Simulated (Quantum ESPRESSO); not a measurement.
**BN (F-43m): phonons by level of theory**

How much do the vibrations of BN (F-43m) move from one level of theory to another?

Method: DFT LDA, scalar-relativistic, plane waves, PseudoDojo norm-conserving pseudopotentials, in Quantum ESPRESSO 7.5.

The experiments to compare with:

For BN, zinc blende (crystal, direct measurement from earlier study, 300 K), “Equation of state of cubic boron nitride at high pressures and temperatures” (2007, arxiv:cond-mat/0702656) quotes earlier work: Raman mode (TO mode at zone centre) 1053.93 ± 0.1 cm⁻¹.

Most raw output is cut from this account.

### Step 1. The starting structure

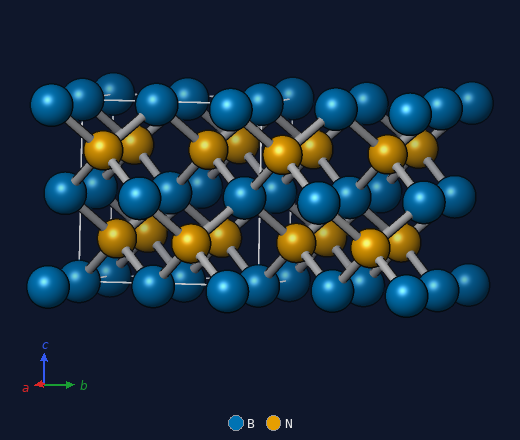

The starting structure, seen slightly off an axis (boron blue, nitrogen orange). 2×2×1 cells are drawn. This picture shows the conventional cell, with its axes. Bonds to atoms that aren't drawn are left out. Some periodic images of atoms are drawn too.

Coordinates:

```cif
data_structure
_symmetry_space_group_name_H-M 'F-43m'
_symmetry_Int_Tables_number 216
_cell_length_a 3.6260
_cell_length_b 3.6260
_cell_length_c 3.6260
_cell_angle_alpha 90.000
_cell_angle_beta 90.000
_cell_angle_gamma 90.000
_cell_volume 47.67
loop_
_atom_site_label
_atom_site_type_symbol
_atom_site_symmetry_multiplicity
_atom_site_Wyckoff_symbol
_atom_site_fract_x
_atom_site_fract_y
_atom_site_fract_z
_atom_site_occupancy
B1 B 4 a 0.00000 0.00000 0.00000 1
N1 N 4 c 0.25000 0.25000 0.25000 1
```

### Step 2. A probe with smearing

Before anything dear is run, a loose run with smearing shows whether this is a metal and how far the cell is from rest.

probe.in

```
&control
   calculation = 'scf'
   prefix = 'x'
   outdir = './tmp'
   pseudo_dir = './pseudo'
   tprnfor = .true.
   tstress = .true.
   verbosity = 'high'
/
&system
   ibrav = 0
   nat = 2
   ntyp = 2
   ecutwfc = 84.0
   occupations = 'smearing'
   smearing = 'gaussian'
   degauss = 0.01
/
&electrons
   conv_thr = 1.0d-07
   mixing_beta = 0.7
   electron_maxstep = 100
/
ATOMIC_SPECIES
 B      10.8100  B.upf
 N      14.0070  N.upf
CELL_PARAMETERS angstrom
     0.000000000    1.813001000    1.813001000
     1.813001000    0.000000000    1.813001000
     1.813001000    1.813001000    0.000000000
ATOMIC_POSITIONS crystal
 B      0.000000000   0.000000000   0.000000000
 N      0.750000000   0.750000000   0.750000000
K_POINTS automatic
 8 8 8 0 0 0
```

Command:

```sh
OMP_NUM_THREADS=1 mpirun -n 4 pw.x -nk 4 -in probe.in > probe.out
```

The job ended after 2.2 s (4 MPI ranks of Intel Xeon Platinum 8488C (Sapphire Rapids), shared host; 7.3 s of CPU time).

Read from the output:

| Property | Result |
| --- | --- |
| volume per atom | 5.959 Å³ |
| pressure | -13.92 GPa |
| gap on the k-mesh | 4.406 eV |

A gap of 4.4 eV opens on this mesh, so the crystal is taken as an insulator; the start stands at -14 GPa.

### Step 3. Relaxation

The relaxation runs at a cutoff a fifth above that of the response, since stress converges more slowly with the basis than frequencies do. Forces and stress are brought to rest with tight thresholds.

relax.in

```
&control
   calculation = 'vc-relax'
   prefix = 'x'
   outdir = './tmp'
   pseudo_dir = './pseudo'
   tprnfor = .true.
   tstress = .true.
   forc_conv_thr = 2.0d-05
   etot_conv_thr = 1.0d-07
   nstep = 40
/
&system
   ibrav = 0
   nat = 2
   ntyp = 2
   ecutwfc = 101
   occupations = 'fixed'
   nbnd = 6
/
&electrons
   conv_thr = 1.0d-11
   mixing_beta = 0.7
   electron_maxstep = 100
/
&ions
/
&cell
   press_conv_thr = 0.2
/
ATOMIC_SPECIES
 B      10.8100  B.upf
 N      14.0070  N.upf
CELL_PARAMETERS angstrom
     0.000000000    1.813001000    1.813001000
     1.813001000    0.000000000    1.813001000
     1.813001000    1.813001000    0.000000000
ATOMIC_POSITIONS crystal
 B      0.000000000   0.000000000   0.000000000
 N      0.750000000   0.750000000   0.750000000
K_POINTS automatic
 10 10 10 0 0 0
```

Command:

```sh
OMP_NUM_THREADS=1 mpirun -n 4 pw.x -nk 4 -in relax.in > relax.out
```

Wall time 9.3 s (4 MPI ranks).

The run stopped without converging: the BFGS search stopped short of its thresholds.

Forces and stress had fallen to the noise beside the minimum, so the last cell was taken on.

Over 6 steps the volume went from 5.959 to 5.742 Å³ an atom and the energy fell by 9.69 meV an atom.

### Step 4. Ground state

The response is built on this ground state, so it is converged far tighter than an energy would need. With a gap, occupations are fixed, which also allows the response to an electric field.

scf.in

```
&control
   calculation = 'scf'
   prefix = 'x'
   outdir = './tmp'
   pseudo_dir = './pseudo'
   tprnfor = .true.
   tstress = .true.
/
&system
   ibrav = 0
   nat = 2
   ntyp = 2
   ecutwfc = 84.0
   occupations = 'fixed'
   nbnd = 6
/
&electrons
   conv_thr = 1.0d-12
   mixing_beta = 0.7
   electron_maxstep = 100
/
ATOMIC_SPECIES
 B      10.8100  B.upf
 N      14.0070  N.upf
CELL_PARAMETERS angstrom
     0.000000000    1.790664547    1.790664547
     1.790664547    0.000000000    1.790664547
     1.790664547    1.790664547    0.000000000
ATOMIC_POSITIONS crystal
 B      0.000000000   0.000000000   0.000000000
 N      0.750000000   0.750000000   0.750000000
K_POINTS automatic
 10 10 10 0 0 0
```

Command:

```sh
OMP_NUM_THREADS=1 mpirun -n 4 pw.x -nk 4 -in scf.in > scf.out
```

Run time: 3.7 s. Hardware: 4 MPI ranks.

Read from the output:

* volume per atom: 5.742 Å³
* pressure: 0.02600 GPa
* gap on the k-mesh: 4.457 eV

The cell stands at 0.026 GPa, close enough for phonons.

### Step 5. Zone-centre response

At q = 0 one unit cell holds all displacements; symmetry groups them into irreducible representations that are solved one by one. The response to a field gives ε∞ and the Born charges, which polar modes need.

ph.in

```
phonons
&inputph
   prefix = 'x'
   outdir = './tmp'
   fildyn = 'g.dyn'
   tr2_ph = 1.0d-18
   epsil = .true.
/
0.000000000000 0.000000000000 0.000000000000
```

Command:

```sh
OMP_NUM_THREADS=1 mpirun -n 4 ph.x -nk 4 -in ph.in > ph.out
```

Run time: 27 s. Hardware: 4 MPI ranks.

Numbers from this step:

```
miss of the charge sum rule                                       : 5.50e-4 e
largest acoustic frequency at the zone centre before the sum rule : 1.51 cm⁻¹
highest optical zone-centre mode (no LO-TO term)                  : 1069 cm⁻¹
lowest optical zone-centre mode                                   : 1069 cm⁻¹
mean high-frequency dielectric constant                           : 4.508
largest Born charge in size (third of the trace)                  : 1.879 e
```

Born charge (rows field, columns displacement), before the sum rule (e), principal values of the symmetric part by kind of site:

| atom | atoms with these values | low | middle | high | mean |
| --- | --- | --- | --- | --- | --- |
| B1 | 1 | 1.88 | 1.88 | 1.88 | 1.88 |
| N2 | 1 | -1.88 | -1.88 | -1.88 | -1.88 |

In full for B1:

```
1.88 0.00 0.00
0.00 1.88 0.00
0.00 0.00 1.88
```

High-frequency dielectric tensor:

```
4.51 0.00 0.00
0.00 4.51 0.00
0.00 0.00 4.51
```

The acoustic modes at Γ come out as far as 1.5 cm⁻¹ from zero, where they should vanish, a small numerical error; the Born charges miss their sum rule by 5.5e-4 e, which is good.

### Step 6. Modes with the sum rule

A rigid shift of the crystal must cost nothing, but grids and finite bases break this; the acoustic sum rule is imposed before the matrix is diagonalised again. With Born charges the intensities follow, and the static dielectric tensor.

dynmat.in

```
&input
   fildyn = 'g.dyn'
   asr = 'simple'
   fileig = 'dynmat.eig'
   lperm = .true.
/
```

Command:

```sh
dynmat.x -in dynmat.in > dynmat.out
```

Elapsed: 0.83 s, on 1 thread.

Read from the output:

```yaml
mean_static_dielectric_constant: 6.678
```

Unit eigenvectors of the mass-weighted matrix after the sum rule; no LO-TO term. The modes at Γ (shares of kinetic energy by element, %):

| mode | frequency (cm⁻¹) | symmetry | B % | N % |
| --- | --- | --- | --- | --- |
| 1 | 0.0 | acoustic | 44 | 56 |
| 2 | 0.0 | acoustic | 44 | 56 |
| 3 | 0.0 | acoustic | 44 | 56 |
| 4 | 1068.7 | T2 | 56 | 44 |
| 5 | 1068.7 | T2 | 56 | 44 |
| 6 | 1068.7 | T2 | 56 | 44 |

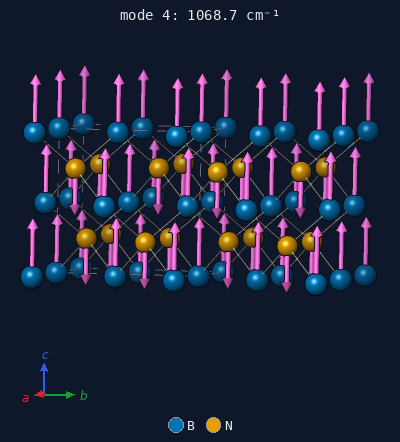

Displacement patterns of mode 4 at Γ; arrows are exaggerated. Bonds to atoms that aren't drawn are left out. 2×2×1 conventional cells are drawn. Some periodic images of atoms are drawn too.

Degenerate modes summed, no LO-TO term. Lines of the infrared spectrum (strongest = 100):

| position (cm⁻¹) | lines merged | label | IR intensity, relative |
| --- | --- | --- | --- |
| 1069 | 3 | T2 | 100 |

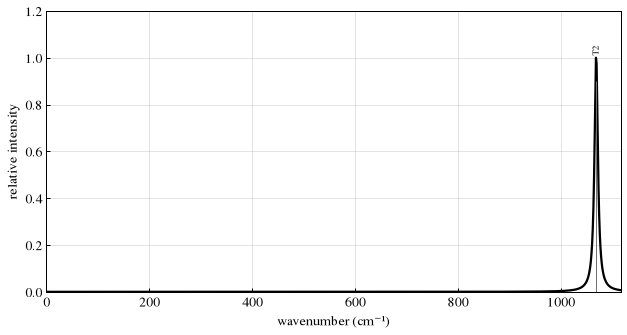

The infrared spectrum, broadened with Lorentzians of width 8 cm⁻¹; bars mark the lines.

Static dielectric tensor (ions relaxed, fixed cell):

```
6.68 0.00 0.00
0.00 6.68 0.00
0.00 0.00 6.68
```

The rule moves no optical mode by more than 0.1 cm⁻¹.

### Step 7. Modes along a direction of q (1 0 0)

A longitudinal polar mode sets up a macroscopic field that stiffens it; the term hangs on the direction from which q goes to zero.

dynmat.in

```
&input
   fildyn = 'g.dyn'
   asr = 'simple'
   fileig = 'dynmat.eig'
   q(1) = 1.0
   q(2) = 0.0
   q(3) = 0.0
/
```

Command:

```sh
dynmat.x -in dynmat.in > dynmat.out
```

Wall time 0.79 s (1 thread).

This step gave:

| Property | Result |
| --- | --- |
| highest mode moved by the LO-TO term | 1301 cm⁻¹ |

Zone-centre frequencies as printed; negative means imaginary. Modes:

| mode | frequency (cm⁻¹) |
| --- | --- |
| 1 | 0 |
| 2 | 0 |
| 3 | 0 |
| 4 | 1069 |
| 5 | 1069 |
| 6 | 1301 |

The field moves one mode, from 1069 to 1301 cm⁻¹; the others stay.

### Step 8. Relaxing the cell and atoms, PBE, PseudoDojo NC

Each level has its own equilibrium cell, and frequencies belong to that cell.

The potential files change with the level, under the same file names as before.

This step: DFT PBE, scalar-relativistic, plane waves, PseudoDojo norm-conserving pseudopotentials (Quantum ESPRESSO 7.5).

relax.in: that of step 3 with these lines changed.

```diff
@@ -33,5 +33,5 @@
 CELL_PARAMETERS angstrom
-     0.000000000    1.813001000    1.813001000
-     1.813001000    0.000000000    1.813001000
-     1.813001000    1.813001000    0.000000000
+     0.000000000    1.790664547    1.790664547
+     1.790664547    0.000000000    1.790664547
+     1.790664547    1.790664547    0.000000000
 ATOMIC_POSITIONS crystal
```

Command:

```sh
OMP_NUM_THREADS=1 mpirun -n 4 pw.x -nk 4 -in relax.in > relax.out
```

It took 8.4 s on 4 MPI ranks.

The run stopped without converging: the BFGS search stopped short of its thresholds.

Forces and stress had fallen to the noise beside the minimum, so the last cell was taken on.

Over 6 steps the volume went from 5.742 to 5.946 Å³ an atom and the energy fell by 8.60 meV an atom.

### Step 9. Self-consistent run for the response, PBE, PseudoDojo NC

scf.in: that of step 4 with these lines changed.

```diff
@@ -25,5 +25,5 @@
 CELL_PARAMETERS angstrom
-     0.000000000    1.790664547    1.790664547
-     1.790664547    0.000000000    1.790664547
-     1.790664547    1.790664547    0.000000000
+     0.000000000    1.811629619    1.811629619
+     1.811629619    0.000000000    1.811629619
+     1.811629619    1.811629619    0.000000000
 ATOMIC_POSITIONS crystal
```

Command:

```sh
OMP_NUM_THREADS=1 mpirun -n 4 pw.x -nk 4 -in scf.in > scf.out
```

Wall time 4.5 s (4 MPI ranks).

Numbers from this step:

```yaml
volume_per_atom: 5.946 Å³
pressure: 0.042 GPa
gap_on_the_k_mesh: 4.525 eV
```

### Step 10. Zone-centre response, PBE, PseudoDojo NC

It starts from a fresh copy of the ground state of step 9.

ph.in is that of step 5.

Command:

```sh
OMP_NUM_THREADS=1 mpirun -n 4 ph.x -nk 4 -in ph.in > ph.out
```

Elapsed: 18 s, on 4 MPI ranks.

This step gave:

```
miss of the charge sum rule                                       : 5.40e-4 e
largest acoustic frequency at the zone centre before the sum rule : 0.53 cm⁻¹
highest optical zone-centre mode (no LO-TO term)                  : 1029 cm⁻¹
lowest optical zone-centre mode                                   : 1029 cm⁻¹
mean high-frequency dielectric constant                           : 4.552
largest Born charge in size (third of the trace)                  : 1.910 e
```

Born charge (rows field, columns displacement), before the sum rule (e), principal values of the symmetric part by kind of site:

| atom | atoms with these values | low | middle | high | mean |
| --- | --- | --- | --- | --- | --- |
| B1 | 1 | 1.91 | 1.91 | 1.91 | 1.91 |
| N2 | 1 | -1.91 | -1.91 | -1.91 | -1.91 |

In full for N2:

```
-1.91  0.00  0.00
 0.00 -1.91  0.00
 0.00  0.00 -1.91
```

The acoustic modes at Γ come out as far as 0.5 cm⁻¹ from zero, where they should vanish, a small numerical error; the Born charges miss their sum rule by 5.4e-4 e, which is good.

### Step 11. Modes with the sum rule, PBE, PseudoDojo NC

dynmat.in

```
&input
   fildyn = 'g.dyn'
   asr = 'simple'
   fileig = 'dynmat.eig'
   lperm = .true.
/
```

Command:

```sh
dynmat.x -in dynmat.in > dynmat.out
```

It took 0.77 s on 1 thread.

Read from the output:

```yaml
mean_static_dielectric_constant: 6.888
```

Unit eigenvectors of the mass-weighted matrix after the sum rule; no LO-TO term. The modes at Γ (shares of kinetic energy by element, %):

| mode | frequency (cm⁻¹) | symmetry | B % | N % |
| --- | --- | --- | --- | --- |
| 1 | 0.0 | acoustic | 44 | 56 |
| 2 | 0.0 | acoustic | 44 | 56 |
| 3 | 0.0 | acoustic | 44 | 56 |
| 4 | 1029.4 | T2 | 56 | 44 |
| 5 | 1029.4 | T2 | 56 | 44 |
| 6 | 1029.4 | T2 | 56 | 44 |

With PBE and PseudoDojo NC the highest optical mode lies at 1029 cm⁻¹, -3.7 % from the first level, in a cell 3.6 % larger.

### Step 12. Check by a frozen phonon, PBE, PseudoDojo NC

The atoms are moved along one mode, by 0.015 Å at most in any Cartesian component, and the restoring forces give its frequency without the response code: a check of the response kernel of this functional.

frozen.in

```
&control
   calculation = 'scf'
   prefix = 'x'
   outdir = './tmp'
   pseudo_dir = './pseudo'
   tprnfor = .true.
/
&system
   ibrav = 0
   nat = 2
   ntyp = 2
   ecutwfc = 84.0
   occupations = 'fixed'
   nbnd = 6
/
&electrons
   conv_thr = 1.0d-11
   mixing_beta = 0.7
   electron_maxstep = 100
/
ATOMIC_SPECIES
 B      10.8100  B.upf
 N      14.0070  N.upf
CELL_PARAMETERS angstrom
     0.000000000    1.811629619    1.811629619
     1.811629619    0.000000000    1.811629619
     1.811629619    1.811629619    0.000000000
ATOMIC_POSITIONS crystal
 B      0.007342354  -0.005140918   0.000937484
 N      0.744333166   0.753967230   0.749276859
K_POINTS automatic
 10 10 10 0 0 0
```

Command:

```sh
OMP_NUM_THREADS=1 mpirun -n 4 pw.x -nk 4 -in frozen.in > frozen.out
```

Run time: 17 s. Hardware: 4 MPI ranks.

Numbers from this step:

- gap on the k-mesh: 4.275 eV
- frequency from the forces: 1046 cm⁻¹
- frequency from linear response: 1029 cm⁻¹

The forces give 1045.7 cm⁻¹ against 1029.4 cm⁻¹ from linear response after the sum rule.

### Step 13. Modes along a direction of q (0 0 1)

dynmat.in

```
&input
   fildyn = 'g.dyn'
   asr = 'simple'
   fileig = 'dynmat.eig'
   q(1) = 0.0
   q(2) = 0.0
   q(3) = 1.0
/
```

Command:

```sh
dynmat.x -in dynmat.in > dynmat.out
```

Run time: 0.76 s. Hardware: 1 thread.

Numbers from this step:

| Quantity | Value |
| --- | --- |
| highest mode moved by the LO-TO term | 1266 cm⁻¹ |

Zone-centre frequencies as printed; negative means imaginary. Modes:

| mode | frequency (cm⁻¹) |
| --- | --- |
| 1 | 0 |
| 2 | 0 |
| 3 | 0 |
| 4 | 1029 |
| 5 | 1029 |
| 6 | 1266 |

The field moves one mode, from 1029 to 1266 cm⁻¹; the others stay.

### Step 14. Relaxation, PBEsol, PseudoDojo NC

The potential files change with the level, under the same file names as before.

This step: DFT PBEsol, scalar-relativistic, plane waves, PseudoDojo norm-conserving pseudopotentials (Quantum ESPRESSO 7.5).

relax.in is that of step 8.

Command:

```sh
OMP_NUM_THREADS=1 mpirun -n 4 pw.x -nk 4 -in relax.in > relax.out
```

Elapsed: 12 s, on 4 MPI ranks; 48 s of CPU time.

Step by step:

| step | energy less that of the first step (eV) | largest force (eV/Å) | pressure (GPa) | volume (Å³) |
| --- | --- | --- | --- | --- |
| 1 | 0.0000 | 0.0000 | 8.72 | 11.48 |
| 2 | 0.0002 | 0.0000 | -8.27 | 12.00 |
| 3 | -0.0067 | 0.0000 | -0.09 | 11.74 |
| 4 | -0.0068 | 0.0000 | 0.00 | 11.74 |
| 5 | -0.0068 | 0.0000 | 0.00 | 11.74 |

| conventional cell, symmetrised | before | after | change |
| --- | --- | --- | --- |
| a (Å) | 3.581 | 3.607 | +0.7 % |
| b (Å) | 3.581 | 3.607 | +0.7 % |
| c (Å) | 3.581 | 3.607 | +0.7 % |
| volume (Å³/atom) | 5.74 | 5.87 | +2.2 % |

The relaxed structure:

```
B N
1.0
     0.00000    1.80369    1.80369
     1.80369    0.00000    1.80369
     1.80369    1.80369    0.00000
B N
1 1
Direct
  0.00000 0.00000 0.00000
  0.75000 0.75000 0.75000
```

Numbers from this step:

```
volume per atom   : 5.868 Å³
pressure          : -0.001 GPa
gap on the k-mesh : 4.349 eV
```

The volume changes by +2.2 % from the cell with which this run began.

### Step 15. Ground state, PBEsol, PseudoDojo NC

scf.in: that of step 9 with these lines changed.

```diff
@@ -25,5 +25,5 @@
 CELL_PARAMETERS angstrom
-     0.000000000    1.811629619    1.811629619
-     1.811629619    0.000000000    1.811629619
-     1.811629619    1.811629619    0.000000000
+     0.000000000    1.803689469    1.803689469
+     1.803689469    0.000000000    1.803689469
+     1.803689469    1.803689469    0.000000000
 ATOMIC_POSITIONS crystal
```

Command:

```sh
OMP_NUM_THREADS=1 mpirun -n 4 pw.x -nk 4 -in scf.in > scf.out
```

Run time: 4.1 s. Hardware: 4 MPI ranks.

This step gave:

```yaml
pressure: 0.015 GPa
```

(Continued in part 2 of 2.)

[Host names and launcher messages were left out of these logs when they were recorded.]

[Logs are printed without paths, hosts, clocks, repeated set-up lines and the standing remarks that a program may print on its own settings, such as how far it seeks lower states.]

[Hosts, paths, dates, database ids (printed as entryN), source tags and the programs' standing remarks are cut or masked in the printed files.]
